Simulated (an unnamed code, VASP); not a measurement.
# Sr2NiWO6: VASP beside the unnamed code

Wanted: the spread between two codes on one cell, functional and k mesh.

Calculated with the unnamed code; plane waves, with VASP 6.6.1 beside it; single point at PBE, DFT+U.

**1. Starting point**

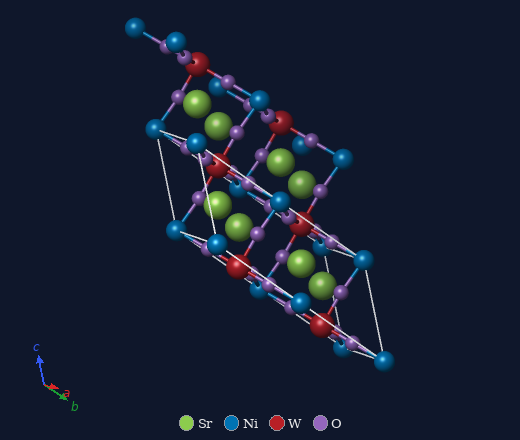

The starting structure, seen slightly off an axis (strontium green, nickel blue, tungsten red, oxygen purple). 1×1×2 cells are drawn. Bonds to atoms that aren't drawn are left out. Some periodic images of atoms are drawn too.

**2. VASP: single point, PBE, DFT+U**

With cell and atoms fixed, the geometry can't cause a difference; cores, projectors, grids and the points listed under the comparison can.

Lines of VASP's logs that name or quote its potential files are left out.

File INCAR:

```
SYSTEM = Sr2NiWO6
PREC = Normal
ENCUT = 480
EDIFF = 1E-06
NELM = 150
ISMEAR = -1
SIGMA = 0.1
LREAL = Auto
ALGO = Normal
GGA = PE
NBANDS = 87
ISPIN = 2
MAGMOM = 0 0 0 0 2 -2 0 0 0 0 0 0 0 0 0 0 0 0 0 0
LDAU = .TRUE.
LDAUTYPE = 2
LDAUL = -1 2 -1 -1
LDAUU = 0 6 0 0
LDAUJ = 0 0 0 0
LDAUPRINT = 1
LASPH = .TRUE.
LMAXMIX = 4
LORBIT = 11
LWAVE = .FALSE.
LCHARG = .FALSE.
KPAR = 4
AMIX = 0.2
BMIX = 1E-04
AMIX_MAG = 0.8
BMIX_MAG = 1E-04
```

File POSCAR:

```
Sr2NiWO6
1.0
   -2.7785500000      2.7785500000      3.9565500000
    5.5571000000     -5.5571000000      7.9131000000
    2.7785500000      2.7785500000     -3.9565500000
Sr Ni W O
4 2 2 12
Direct
    0.7500000000      0.1250000000      0.5000000000
    0.7500000000      0.6250000000      0.5000000000
    0.2500000000      0.3750000000      0.5000000000
    0.2500000000      0.8750000000      0.5000000000
    0.0000000000      0.0000000000      0.0000000000
    0.0000000000      0.5000000000      0.0000000000
    0.5000000000      0.2500000000      0.0000000000
    0.5000000000      0.7500000000      0.0000000000
    0.2270000000      0.1445000000      0.5160000000
    0.2270000000      0.6445000000      0.5160000000
    0.2890000000      0.3865000000      0.0620000000
    0.2890000000      0.8865000000      0.0620000000
    0.7730000000      0.3555000000      0.4840000000
    0.7730000000      0.8555000000      0.4840000000
    0.7110000000      0.1135000000      0.9380000000
    0.7110000000      0.6135000000      0.9380000000
    0.2550000000      0.1275000000      0.0000000000
    0.2550000000      0.6275000000      0.0000000000
    0.7450000000      0.3725000000      0.0000000000
    0.7450000000      0.8725000000      0.0000000000
```

File KPOINTS:

```
Automatic mesh
0
Gamma
6 3 6
0 0 0
```

PAW data sets: Sr_sv, Ni, W and O (PBE family, release 64).

Launch:

```sh
> mpirun -np 4 vasp_std
```

Numbers of over 12 decimals in the logs are rounded to 6 here.

The program printed:

```text
[banner, memory and clock lines left out]
running    4 mpi-ranks, on    1 nodes
 distrk:  each k-point on    1 cores,    4 groups
 distr:  one band on    1 cores,    1 groups

 POSCAR found type information on POSCAR SrNiW O
 POSCAR found :  4 types and      20 ions
 LDA part: xc-table for (Slater+PW92), standard interpolation
|                                                                             |
|           W    W    AA    RRRRR   N    N  II  N    N   GGGG   !!!           |
|           W    W   A  A   R    R  NN   N  II  NN   N  G    G  !!!           |
|           W    W  A    A  R    R  N N  N  II  N N  N  G       !!!           |
|           W WW W  AAAAAA  RRRRR   N  N N  II  N  N N  G  GGG   !            |
|           WW  WW  A    A  R   R   N   NN  II  N   NN  G    G                |
|           W    W  A    A  R    R  N    N  II  N    N   GGGG   !!!           |
|                                                                             |
|     Your reciprocal lattice and k-lattice belong to different lattice       |
|     classes:                                                                |
|                                                                             |
|        The reciprocal lattice is base-centered monoclinic,                  |
|        whereas your k-lattice is body-centered tetragonal.                  |
|                                                                             |
|     Results are often still useful ...                                      |
|                                                                             |

 POSCAR, INCAR and KPOINTS ok, starting setup
 FFT: planning ... GRIDC
 FFT: planning ... GRID_SOFT
 FFT: planning ... GRID
 WAVECAR not read
 entering main loop
       N       E                     dE             d eps       ncg     rms          rms(c)
DAV:   1     0.148150192635E+04    0.14815E+04   -0.67132E+04 19488   0.162E+03
DAV:   2     0.568126553905E+02   -0.14247E+04   -0.13323E+04 20652   0.456E+02
DAV:   3    -0.160719127378E+03   -0.21753E+03   -0.21146E+03 23754   0.182E+02
DAV:   4    -0.170982068143E+03   -0.10263E+02   -0.10161E+02 23920   0.416E+01
DAV:   5    -0.171665865226E+03   -0.68380E+00   -0.68272E+00 35512   0.893E+00    0.874E+01
DAV:   6    -0.147949001089E+03    0.23717E+02   -0.59039E+01 27553   0.412E+01    0.625E+01
DAV:   7    -0.146807088346E+03    0.11419E+01   -0.44145E+01 27320   0.382E+01    0.327E+01
DAV:   8    -0.146768304809E+03    0.38784E-01   -0.18230E+01 26924   0.259E+01    0.251E+01
DAV:   9    -0.146209639714E+03    0.55867E+00   -0.23624E+00 26744   0.107E+01    0.430E+00
DAV:  10    -0.146237242796E+03   -0.27603E-01   -0.96846E-01 28024   0.510E+00    0.225E+00
DAV:  11    -0.146200304645E+03    0.36938E-01   -0.14834E-01 23360   0.188E+00    0.138E+00
DAV:  12    -0.146203067244E+03   -0.27626E-02   -0.99201E-03 27600   0.804E-01    0.122E+00
DAV:  13    -0.146194033672E+03    0.90336E-02   -0.41861E-02 28208   0.117E+00    0.629E-01
DAV:  14    -0.146196283412E+03   -0.22497E-02   -0.21125E-02 27336   0.684E-01    0.401E-01
[...]
DAV:  20    -0.146195712294E+03   -0.11092E-04   -0.62679E-06 24136   0.253E-02    0.932E-03
DAV:  21    -0.146195725760E+03   -0.13466E-04   -0.52174E-06 23384   0.306E-02    0.114E-02
DAV:  22    -0.146195735201E+03   -0.94408E-05   -0.64590E-06 23488   0.241E-02    0.734E-03
DAV:  23    -0.146195748078E+03   -0.12877E-04   -0.10327E-05 26592   0.449E-02    0.585E-03
DAV:  24    -0.146195755901E+03   -0.78230E-05   -0.12553E-05 26792   0.431E-02    0.535E-03
DAV:  25    -0.146195759166E+03   -0.32656E-05   -0.80874E-06 24160   0.317E-02    0.343E-03
DAV:  26    -0.146195760234E+03   -0.10680E-05   -0.42610E-06 19992   0.149E-02    0.198E-03
DAV:  27    -0.146195760497E+03   -0.26272E-06   -0.10679E-06 15208   0.600E-03
   1 F= -.14619576E+03 E0= -.14619576E+03  d E =-.665984E-06  mag=     0.0000
```

OUTCAR, selected parts (step 2):

```text
ion  position               nearest neighbor table
   1  0.750  0.125  0.500-   9 2.62  13 2.62  12 2.62  15 2.62  17 2.78  20 2.78  17 2.78  19 2.78
                            11 2.97  15 2.97   9 2.97  14 2.97   5 3.41   7 3.41   8 3.41   6 3.41
   2  0.750  0.625  0.500-  10 2.62  14 2.62  11 2.62  16 2.62  18 2.78  19 2.78  18 2.78  20 2.78
                            12 2.97  16 2.97  10 2.97  13 2.97   6 3.41   7 3.41   8 3.41   6 3.41
   3  0.250  0.375  0.500-   9 2.62  13 2.62  11 2.62  16 2.62  18 2.78  19 2.78  17 2.78  19 2.78
                            15 2.97  11 2.97  13 2.97  10 2.97   7 3.41   5 3.41   6 3.41   7 3.41
   4  0.250  0.875  0.500-  10 2.62  14 2.62  12 2.62  15 2.62  17 2.78  20 2.78  18 2.78  20 2.78
                            16 2.97  12 2.97  14 2.97   9 2.97   7 3.41   5 3.41   6 3.41   8 3.41
   5  0.000  0.000  0.000-  17 2.02  20 2.02   9 2.04  14 2.04  15 2.04  12 2.04   1 3.41   3 3.41
                             4 3.41   1 3.41   2 3.41   4 3.41   1 3.41   4 3.41
   6  0.000  0.500  0.000-  18 2.02  19 2.02  10 2.04  13 2.04  16 2.04  11 2.04   2 3.41   3 3.41
                             4 3.41   1 3.41   2 3.41   3 3.41   2 3.41   3 3.41
   7  0.500  0.250  0.000-  11 1.92  15 1.92  13 1.92   9 1.92  17 1.94  19 1.94   2 3.41   3 3.41
                             3 3.41   1 3.41   1 3.41   3 3.41   4 3.41   1 3.41
   8  0.500  0.750  0.000-  12 1.92  16 1.92  14 1.92  10 1.92  18 1.94  20 1.94   2 3.41   4 3.41
                             4 3.41   1 3.41   2 3.41   3 3.41   4 3.41   2 3.41
   9  0.227  0.145  0.516-   7 1.92   5 2.04   1 2.62   3 2.62   1 2.97   4 2.97
  10  0.227  0.645  0.516-   8 1.92   6 2.04   2 2.62   4 2.62   2 2.97   3 2.97
  11  0.289  0.386  0.062-   7 1.92   6 2.04   2 2.62   3 2.62   3 2.97   1 2.97
  12  0.289  0.886  0.062-   8 1.92   5 2.04   1 2.62   4 2.62   4 2.97   2 2.97
  13  0.773  0.355  0.484-   7 1.92   6 2.04   3 2.62   1 2.62   3 2.97   2 2.97
  14  0.773  0.855  0.484-   8 1.92   5 2.04   4 2.62   2 2.62   4 2.97   1 2.97
  15  0.711  0.114  0.938-   7 1.92   5 2.04   1 2.62   4 2.62   3 2.97   1 2.97
  16  0.711  0.614  0.938-   8 1.92   6 2.04   2 2.62   3 2.62   4 2.97   2 2.97
  17  0.255  0.127  0.000-   7 1.94   5 2.02   1 2.78   4 2.78   3 2.78   1 2.78
  18  0.255  0.627  0.000-   8 1.94   6 2.02   2 2.78   3 2.78   4 2.78   2 2.78
  19  0.745  0.373  0.000-   7 1.94   6 2.02   2 2.78   3 2.78   1 2.78   3 2.78
  20  0.745  0.873  0.000-   8 1.94   5 2.02   1 2.78   4 2.78   2 2.78   4 2.78

  LATTYP: Found a base centered monoclinic cell.
 ALAT       =     9.6694628610
 B/A-ratio  =     0.5747061734
 C/A-ratio  =     1.0000000000
 COS(beta)  =    -0.3394256284

 Subroutine GETGRP returns: Found  2 space group operations
 (whereof  2 operations were pure point group operations)

The static configuration has the point symmetry S_2 .

 Found     56 irreducible k-points:

   k-points           NKPTS =     56   k-points in BZ     NKDIM =     56   number of bands    NBANDS=     87

   dimension x,y,z NGX =    30 NGY =   60 NGZ =   30
   dimension x,y,z NGXF=    60 NGYF=  120 NGZF=   60

   ENCUT  =  480.0 eV  35.28 Ry    5.94 a.u.   9.96 19.92  9.96*2*pi/ulx,y,z

   NELECT =     144.0000    total number of electrons

 k-points in reciprocal lattice and weights: Automatic mesh
   0.00000000  0.00000000  0.00000000       0.009
   0.16666667  0.00000000  0.00000000       0.019
   0.00000000 -0.33333333  0.16666667       0.019
   0.33333333  0.00000000 -0.00000000       0.019
  -0.00000000  0.33333333  0.33333333       0.019
   0.50000000  0.00000000  0.00000000       0.009
   0.00000000  0.00000000  0.50000000       0.009
   0.00000000  0.33333333 -0.00000000       0.019
   0.16666667  0.33333333 -0.00000000       0.019
[...]
0.16666667  0.00000000 -0.33333333       0.019
[...]
k-point     2 :       0.1667    0.0000    0.0000
  band No.  band energies     occupation
    ...
     68       2.8794      1.00000
     69       2.9952      1.00000
     70       3.0291      1.00000
     71       3.0799      1.00000
     72       3.1219      1.00000
     73       6.4828      0.00000
     74       6.5157      0.00000
     75       6.5446      0.00000
     76       6.5917      0.00000
     77       6.7186      0.00000
    ...

 k-point     3 :       0.0000   -0.3333    0.1667
  band No.  band energies     occupation
    ...
     68       2.8696      1.00000
     69       2.9684      1.00000
     70       3.0372      1.00000
     71       3.0885      1.00000
     72       3.1164      1.00000
     73       6.4825      0.00000
     74       6.5060      0.00000
     75       6.5174      0.00000
     76       6.5934      0.00000
     77       6.7930      0.00000
    ...

 k-point     4 :       0.3333    0.0000   -0.0000
  band No.  band energies     occupation
    ...
     68       2.7918      1.00000
     69       2.9005      1.00000
     70       2.9805      1.00000
     71       3.0429      1.00000
     72       3.0743      1.00000
     73       6.3810      0.00000
     74       6.5154      0.00000
     75       6.5951      0.00000
     76       6.7244      0.00000
     77       7.0399      0.00000
    ...

 k-point     5 :      -0.0000    0.3333    0.3333
  band No.  band energies     occupation
    ...
     68       2.7948      1.00000
     69       2.9021      1.00000
     70       2.9778      1.00000
     71       3.0435      1.00000
     72       3.0722      1.00000
     73       6.3759      0.00000
     74       6.5152      0.00000
     75       6.5957      0.00000
     76       6.7249      0.00000
     77       7.0682      0.00000
    ...

 k-point     6 :       0.5000    0.0000    0.0000
  band No.  band energies     occupation
    ...
     68       2.6545      1.00000
     69       2.7715      1.00000
     70       2.8654      1.00000
     71       3.0195      1.00000
     72       3.1584      1.00000
     73       6.2923      0.00000
     74       6.5216      0.00000
     75       6.6218      0.00000
     76       6.7797      0.00000
     77       7.1474      0.00000
    ...

 spin component 2
 k-point     1 :       0.0000    0.0000    0.0000
  band No.  band energies     occupation
    ...
     68       2.7758      1.00000
     69       2.8271      1.00000
     70       3.0499      1.00000
     71       3.2050      1.00000
     72       3.2052      1.00000
     73       6.4471      0.00000
     74       6.4471      0.00000
     75       6.5216      0.00000
     76       6.5242      0.00000
     77       6.6219      0.00000
    ...

  Total        6.9813438      6.9820566      5.6120266     -0.0071045     -0.0119590     -0.0125920
  in kB       45.7726997     45.7773731     36.7948657     -0.0465799     -0.0784082     -0.0825583
  external PRESSURE =      42.7816462 kB  Pullay stress =       0.0000000 kB

  energy-cutoff  :      480.00
  volume of cell :      244.37
      direct lattice vectors                 reciprocal lattice vectors
    -2.778550000  2.778550000  3.956550000     0.000000000  0.179949974  0.126372724
     5.557100000 -5.557100000  7.913100000     0.089974987  0.000000000  0.063186362
     2.778550000  2.778550000 -3.956550000     0.179949974  0.179949974  0.000000000

 POSITION                                       TOTAL-FORCE (eV/Angst)
 -----------------------------------------------------------------------------------
     -0.00000      2.77855      1.97828         0.000030      0.000182      0.000110
      2.77855      0.00000      5.93483         0.000030      0.000182      0.000110
      2.77855     -0.00000      1.97828        -0.000030     -0.000182     -0.000110
      5.55710     -2.77855      5.93483        -0.000030     -0.000182     -0.000110
      0.00000      0.00000      0.00000         0.000000      0.000000      0.000000
      2.77855     -2.77855      3.95655         0.000000      0.000000      0.000000
      0.00000      0.00000      3.95655         0.000000      0.000000      0.000000
      2.77855     -2.77855      7.91310         0.000000      0.000000      0.000000
      1.60600      1.26146      0.00000        -0.143936     -0.249250     -0.001835
      4.38455     -1.51709      3.95655        -0.143936     -0.249250     -0.001835
      1.51709     -1.17255      3.95655         0.248834     -0.141911      0.000229
      4.29564     -3.95110      7.91310         0.248834     -0.141911      0.000229
      1.17255      1.51709      3.95655         0.143936      0.249250      0.001835
      3.95110     -1.26146      7.91310         0.143936      0.249250      0.001835
      1.26146      3.95110      0.00000        -0.248834      0.141911     -0.000229
      4.04001      1.17255      3.95655        -0.248834      0.141911     -0.000229
     -0.00000      0.00000      2.01784        -0.001696     -0.001177      0.210456
      2.77855     -2.77855      5.97439        -0.001696     -0.001177      0.210456
      0.00000     -0.00000      5.89526         0.001696      0.001177     -0.210456
      2.77855     -2.77855      9.85181         0.001696      0.001177     -0.210456
 -----------------------------------------------------------------------------------
    total drift:                                0.000000      0.000000     -0.000000

  FREE ENERGIE OF THE ION-ELECTRON SYSTEM (eV)
  ---------------------------------------------------
  free  energy   TOTEN  =      -146.1957604970 eV

  energy  without entropy=     -146.1957598310  energy(sigma->0) =     -146.19576016

 total charge
# of ion       s       p       d       tot
------------------------------------------
    1        1.998   5.793   0.200   7.991
    2        1.998   5.793   0.200   7.991
    3        1.998   5.793   0.200   7.991
    4        1.998   5.793   0.200   7.991
    5        0.342   0.464   8.232   9.038
    6        0.342   0.464   8.232   9.038
    7        0.730   1.157   4.114   6.001
    8        0.730   1.157   4.114   6.001
    9        1.566   3.493   0.000   5.059
   10        1.566   3.493   0.000   5.059
   11        1.566   3.493   0.000   5.059
   12        1.566   3.493   0.000   5.059
   13        1.566   3.493   0.000   5.059
   14        1.566   3.493   0.000   5.059
   15        1.566   3.493   0.000   5.059
   16        1.566   3.493   0.000   5.059
   17        1.564   3.487   0.000   5.051
   18        1.564   3.487   0.000   5.051
   19        1.564   3.487   0.000   5.051
   20        1.564   3.487   0.000   5.051
--------------------------------------------------
tot         28.923  68.305  25.493 122.721

 magnetization (x)
# of ion       s       p       d       tot
------------------------------------------
    1       -0.000  -0.000  -0.000  -0.000
    2        0.000   0.000   0.000   0.000
    3        0.000   0.000   0.000   0.000
    4       -0.000  -0.000  -0.000  -0.000
    5        0.004   0.004   1.794   1.802
    6       -0.004  -0.004  -1.794  -1.802
    7        0.000   0.000   0.000   0.000
    8        0.000   0.000   0.000   0.000
    9        0.004   0.020   0.000   0.023
   10       -0.004  -0.020   0.000  -0.023
   11       -0.004  -0.018   0.000  -0.022
   12        0.004   0.018   0.000   0.022
   13       -0.004  -0.020   0.000  -0.023
   14        0.004   0.020   0.000   0.023
   15        0.004   0.018   0.000   0.022
   16       -0.004  -0.018   0.000  -0.022
   17        0.004   0.018   0.000   0.022
   18       -0.004  -0.018   0.000  -0.022
   19       -0.004  -0.018   0.000  -0.022
   20        0.004   0.018   0.000   0.022
--------------------------------------------------
tot          0.000   0.000   0.000   0.000
```

The run ends at a pressure of 4.28 GPa, with forces up to 0.29 eV/Å.

(Part 1 of 2 ends here.)

[Lines on the potential files, build, host, timing and source positions are cut from VASP's logs without a mark.]

[Logs are printed without paths, hosts, clocks, repeated set-up lines and the standing remarks that a program may print on its own settings, such as how far it seeks lower states.]

[Hosts, paths, dates, database ids (printed as entryN), source tags and the programs' standing remarks are cut or masked in the printed files.]
